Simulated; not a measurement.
**AsH₂ (doublet): correlated methods under varied settings at angle H2–As1–H3 = 88.4°**

What do other methods and options give for AsH₂ (doublet) at this geometry, and how long do they take?

Computed with an electronic-structure code, Gaussian basis. Level: the settings change from run to run.

11 further runs of the same task are left out: 7 that didn't finish, 4 set aside as unsound or not needed.

### Step 1. The system

The geometry derives from a PBE0/def2-TZVP stationary point (not a proven minimum). One angle is set to the value named; bond lengths are kept. No spin-orbit coupling is included. The filled d shell of As may be among the frozen orbitals whatever the setting's name suggests; the logs give the count.

3 atoms, charge 0, spin multiplicity 2.

Atoms are counted from 1 here; the program's logs count them from 0.

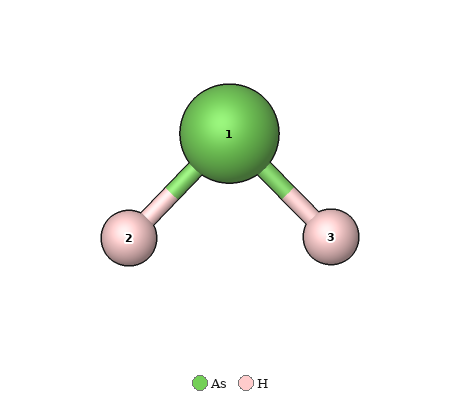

The geometry (arsenic green, hydrogen pink); atoms are numbered from 1 in the order of the file.

### Step 2. BCCD(T)/cc-pVDZ

in.yaml reads:

```yaml
crystal:
  periodic: [false, false, false]
  atoms:
    - {symbol: As, position_ang: [0.000000, -0.028671, 0.000000]}
    - {symbol: H, position_ang: [0.000000, 1.065571, -1.064089]}
    - {symbol: H, position_ang: [0.000000, 1.065557, 1.064103]}
basis:
  gaussian: {orbitals: cc-pVDZ}
magnetization: {spin_polarized: true, initial_magnetization: 1}
hamiltonian: {xc: {name: PBE0}}
correlation: {method: bccd_t, electrons: valence}
```

Started as:

```
> dft run in.yaml --threads 1 --pin off --events-out ev --progress --plain --max-ram 2393MiB
```

Output:

```text
Functional definition: PBE0
  name "PBE0"
  cite "Adamo & Barone, J. Chem. Phys. 110, 6158 (1999) doi:10.1063/1.478522"
  cite "Perdew, Burke & Ernzerhof, Phys. Rev. Lett. 77, 3865 (1996) doi:10.1103/PhysRevLett.77.3865"
  parent pbe
  parameter a = 0.25
  parameter kappa = 0.804
  parameter beta = 0.06672455060314922
  exchange = (1 - a)*pbe_x(kappa = kappa, mu = beta*pi^2/3) + a*exact_x
  correlation = pbe_c(beta = beta)
417 factors; integrals over basis functions are off by at most 7.1e-4 eV
mean field evaluation 1: about -60864.4413 eV, gradient 3.7e0 eV
mean field evaluation 2: about -60864.4604 eV, gradient 3.6e0 eV
mean field evaluation 4: about -60864.5682 eV, gradient 4.2e-1 eV
mean field evaluation 8: about -60864.5699 eV, gradient 9.7e-3 eV
mean field evaluation 16: about -60864.5699 eV, gradient 3.9e-6 eV
mean field -60864.56993281 eV, -2236.7316895436 hartree, gradient 3.7e-6 eV, S^2 0.754103; 0 other end points of the search recorded, 0 dependent functions left out
9 core orbitals not correlated: weight in the atoms' cores, before any rotation towards them, 1.000 or more for the frozen orbitals, at most 0.000 for the correlated occupied ones
reference -60825.65508273 eV, -2235.3015951804 hartree; 9, 8 occupied and 19, 20 virtual orbitals, 417 factors
second order -3.32678144 eV of doubles, -0.17848976 eV of singles
cycle   1  -3.84382953 eV  change   -3.4e-1 eV  update   4.8e-2
cycle   2  -3.99551362 eV  change   -1.5e-1 eV  update   1.6e-2
cycle   3  -4.00841115 eV  change   -1.3e-2 eV  update   4.9e-3
cycle   4  -4.00965238 eV  change   -1.2e-3 eV  update   1.8e-3
cycle   5  -4.00957446 eV  change    7.8e-5 eV  update   6.7e-4
cycle   6  -4.00957248 eV  change    2.0e-6 eV  update   2.3e-4
cycle   7  -4.00962389 eV  change   -5.1e-5 eV  update   8.2e-5
cycle   8  -4.00963512 eV  change   -1.1e-5 eV  update   2.8e-5
cycle   9  -4.00962977 eV  change    5.3e-6 eV  update   9.7e-6
perturbative correction -0.09359928 eV, -0.0034397100 hartree
Total energy: -60829.75831178 eV, -2235.4523860667 hartree
```

It took 4 s on 1 thread of Intel Xeon at 2.50GHz, shared host.

From the report: ⟨S²⟩ of the determinant 0.754 (pure doublet: 0.75); correlation -4.1032 eV; largest double amplitude 0.06.

### Step 3. CCSDT on UHF/6-31G

Edit in.yaml of step 2 so:

```diff
@@ -7,5 +7,5 @@
 basis:
-  gaussian: {orbitals: cc-pVDZ}
+  gaussian: {orbitals: 6-31G}
 magnetization: {spin_polarized: true, initial_magnetization: 1}
-hamiltonian: {xc: {name: PBE0}}
-correlation: {method: bccd_t, electrons: valence}
+correlation: {method: ccsdt, electrons: outside_noble_gas}
+scf: {lower_state_search: full}
```

Same command.

Output:

```text
Functional definition: HF
  name "HF"
  cite "Fock, Z. Phys. 61, 126 (1930) doi:10.1007/BF01340294"
  parent pbe
  exchange = exact_x
  correlation = 0
527 factors; integrals over basis functions are off by at most 3.4e-8 eV
mean field evaluation 1: about -60816.5371 eV, gradient 5.2e0 eV
mean field evaluation 2: about -60816.5387 eV, gradient 5.2e0 eV
mean field evaluation 4: about -60816.8227 eV, gradient 4.7e-1 eV
mean field evaluation 8: about -60816.8282 eV, gradient 2.7e-4 eV
mean field evaluation 16: about -60816.8196 eV, gradient 4.7e-1 eV
mean field evaluation 32: about -60816.8281 eV, gradient 2.4e-6 eV
mean field evaluation 64: about -60811.5158 eV, gradient 3.2e0 eV
mean field -60816.82813156 eV, -2234.9772107083 hartree, gradient 1.1e-6 eV, S^2 0.758449; 5 other end points of the search recorded, 0 dependent functions left out
determinant -60816.82813156 eV, -2234.9772107083 hartree, with singles and doubles -60818.60821620 eV, -2235.0426276122 hartree
determinant -60813.77728784 eV, -2234.8650942693 hartree, with singles and doubles -60815.55484720 eV, -2234.9304183709 hartree
14 core orbitals not correlated: weight in the atoms' cores, before any rotation towards them, 0.999 or more for the frozen orbitals, at most 0.001 for the correlated occupied ones
reference -60816.82813156 eV, -2234.9772107083 hartree; 4, 3 occupied and 15, 16 virtual orbitals, 527 factors
second order -1.31391354 eV of doubles, -0.00000000 eV of singles
cycle   1  -1.62802925 eV  change   -3.1e-1 eV  update   4.9e-2
cycle   2  -1.80603100 eV  change   -1.8e-1 eV  update   2.2e-2
cycle   3  -1.81294617 eV  change   -6.9e-3 eV  update   5.4e-3
cycle   4  -1.81487460 eV  change   -1.9e-3 eV  update   2.0e-3
cycle   5  -1.81461837 eV  change    2.6e-4 eV  update   8.8e-4
cycle   6  -1.81489364 eV  change   -2.8e-4 eV  update   3.3e-4
cycle   7  -1.81500872 eV  change   -1.2e-4 eV  update   9.4e-5
cycle   8  -1.81497185 eV  change    3.7e-5 eV  update   3.1e-5
cycle   9  -1.81497909 eV  change   -7.2e-6 eV  update   8.8e-6
cycle  10  -1.81497778 eV  change    1.3e-6 eV  update   3.9e-6
cycle  11  -1.81497839 eV  change   -6.1e-7 eV  update   1.5e-6
cycle  12  -1.81497786 eV  change    5.4e-7 eV  update   4.4e-7
Total energy: -60818.64310942 eV, -2235.0439099143 hartree
```

Wall time 3.8 s (1 thread of Intel Xeon at 2.50GHz, shared host).

From the report: ⟨S²⟩ of the determinant 0.758 (pure doublet: 0.75); correlation -1.8150 eV; T1 0.009; largest double amplitude 0.07.

### Step 4. NEVPT2(5,7)/def2-mTZVP

in.yaml reads:

```yaml
crystal:
  periodic: [false, false, false]
  atoms:
    - {symbol: As, position_ang: [0.000000, -0.028671, 0.000000]}
    - {symbol: H, position_ang: [0.000000, 1.065571, -1.064089]}
    - {symbol: H, position_ang: [0.000000, 1.065557, 1.064103]}
basis:
  gaussian: {orbitals: def2-mTZVP, point_charges: [{charge: -0.50, position_ang: [4.800, -0.099, -0.694]}]}
magnetization: {spin_polarized: false, initial_magnetization: 1}
correlation: {method: sc_nevpt2, electrons: outside_noble_gas, active_space: {window: {electrons: 5, orbitals: 7}}}
output: {forces: true}
```

Same command.

Output:

```text
Functional definition: HF
  name "HF"
  cite "Fock, Z. Phys. 61, 126 (1930) doi:10.1007/BF01340294"
  parent pbe
  exchange = exact_x
  correlation = 0
447 factors; integrals over basis functions are off by at most 4.3e-4 eV
mean field evaluation 1: about -60826.1026 eV, gradient 7.0e0 eV
mean field evaluation 2: about -60826.1026 eV, gradient 7.0e0 eV
mean field evaluation 4: about -60826.4040 eV, gradient 9.7e-1 eV
mean field evaluation 8: about -60826.4054 eV, gradient 2.1e-6 eV
mean field -60826.40543026 eV, -2235.3291699437 hartree, gradient 2.2e-6 eV, S^2 0.750000; 0 other end points of the search recorded, 0 dependent functions left out
reference -60826.40543026 eV, -2235.3291699437 hartree; 18, 17 occupied and 24, 25 virtual orbitals, 447 factors
state -60827.60594437 eV, -2235.3732880233 hartree
state -60827.60594437 eV, -2235.3732880233 hartree; corrected -60829.14042488 eV, -2235.4296791422 hartree
state -60827.54331449 eV, -2235.3709864179 hartree
state -60827.54331449 eV, -2235.3709864179 hartree; corrected -60829.14571418 eV, -2235.4298735204 hartree
state -60827.54331449 eV, -2235.3709864179 hartree; corrected -60829.14571418 eV, -2235.4298735204 hartree
the orbitals are reached from a further start. From the first start the search ends at -60827.60591060 eV, -2235.3732867825 hartree
the calculation of the forces begins
WARN: the results are in doubt because another end's mean lies 0.063 eV lower, and its corrected mean 0.005 eV higher
WARN: the results are in doubt because close orbitals or states may skew the forces
Total energy: -60829.14571418 eV, -2235.4298735204 hartree
Atom 0 at     0.000000    -0.028671     0.000000 Å, force    -0.028270    -0.433221    -0.013355 eV/Å
Atom 1 at     0.000000     1.065571    -1.064089 Å, force     0.019394     0.203148    -0.379461 eV/Å
Atom 2 at     0.000000     1.065557     1.064103 Å, force     0.014942     0.222157     0.392926 eV/Å
Dipole moment:     0.049591     0.111160    -0.011029 e Å
In doubt: another end's mean lies 0.063 eV lower, and its corrected mean 0.005 eV higher
In doubt: close orbitals or states may skew the forces
```

It took 15 s on 1 thread of Intel Xeon at 2.50GHz, shared host.

From the report: 735 determinants; active occupations 1.97, 1.96, 1.00, 0.03, 0.03, 0.00, 0.00. Mind the lines of doubt at the end of the log.

### Step 5. NEVPT2(5,8)/cc-pVDZ

in.yaml reads:

```yaml
crystal:
  periodic: [false, false, false]
  atoms:
    - {symbol: As, position_ang: [0.000000, -0.028671, 0.000000]}
    - {symbol: H, position_ang: [0.000000, 1.065571, -1.064089]}
    - {symbol: H, position_ang: [0.000000, 1.065557, 1.064103]}
basis:
  gaussian: {orbitals: cc-pVDZ}
magnetization: {spin_polarized: false, initial_magnetization: 1}
correlation: {method: sc_nevpt2, electrons: outside_noble_gas, active_space: {window: {electrons: 5, orbitals: 8}, states: [{multiplicity: 2, weights: [1, 1, 1, 0.5]}]}}
```

The command is unchanged.

Output:

```text
Functional definition: HF
  name "HF"
  cite "Fock, Z. Phys. 61, 126 (1930) doi:10.1007/BF01340294"
  parent pbe
  exchange = exact_x
  correlation = 0
714 factors; integrals over basis functions are off by at most 2.5e-7 eV
mean field evaluation 1: about -60825.4991 eV, gradient 6.7e0 eV
mean field evaluation 2: about -60825.5095 eV, gradient 6.8e0 eV
mean field evaluation 4: about -60825.7817 eV, gradient 4.2e-1 eV
mean field evaluation 8: about -60825.7830 eV, gradient 4.9e-5 eV
mean field -60825.78296121 eV, -2235.3062946281 hartree, gradient 1.7e-6 eV, S^2 0.750000; 0 other end points of the search recorded, 0 dependent functions left out
reference -60825.78296121 eV, -2235.3062946281 hartree; 18, 17 occupied and 19, 20 virtual orbitals, 714 factors
state -60827.11168702 eV, -2235.3551244010 hartree
state -60823.81304323 eV, -2235.2339014775 hartree
state -60821.83435762 eV, -2235.1611861227 hartree
state -60820.81176814 eV, -2235.1236066523 hartree
state -60827.11168702 eV, -2235.3551244010 hartree; corrected -60828.88769534 eV, -2235.4203915030 hartree
state -60823.81304323 eV, -2235.2339014775 hartree; corrected -60825.70836238 eV, -2235.3035531716 hartree
state -60821.83435762 eV, -2235.1611861227 hartree; corrected -60823.76147090 eV, -2235.2320062294 hartree
state -60820.81176814 eV, -2235.1236066523 hartree; corrected -60823.02734965 eV, -2235.2050277710 hartree
Total energy: -60825.67748670 eV, -2235.3024185112 hartree
```

Wall time 37 s (1 thread of Intel Xeon at 2.50GHz, shared host).

From the report: 392 determinants; active occupations (of the averaged states) 1.70, 1.67, 1.38, 0.19, 0.02, 0.01, 0.01, 0.01.

### Step 6. All runs side by side

 † marks a result that the program doubts.

```
                                           level         correlated  functions  energy (eV)   time
              BCCD(T)/cc-pVDZ (on PBE0 orbitals)            valence         37  -60829.7583    4 s
                              CCSDT on UHF/6-31G  outside noble gas         33  -60818.6431  3.8 s
NEVPT2(5,7)/def2-mTZVP (beside a point charge) †  outside noble gas         42  -60829.1457   15 s
    NEVPT2(5,8)/cc-pVDZ (mean of several states)  outside noble gas         37  -60825.6775   37 s
```

### Step 7. What came out

| quantity | value |
| --- | --- |
| runs | 4 |
| quickest | CCSDT on UHF/6-31G, 3.8 s |
| slowest | NEVPT2(5,8)/cc-pVDZ (mean of several states), 37 s |

Total energies in different bases, with other cores or another treatment of relativity can't be set against each other. NEVPT2(5,8)/cc-pVDZ (mean of several states) took 10 times as long as CCSDT on UHF/6-31G; the jobs differ in more than the method.
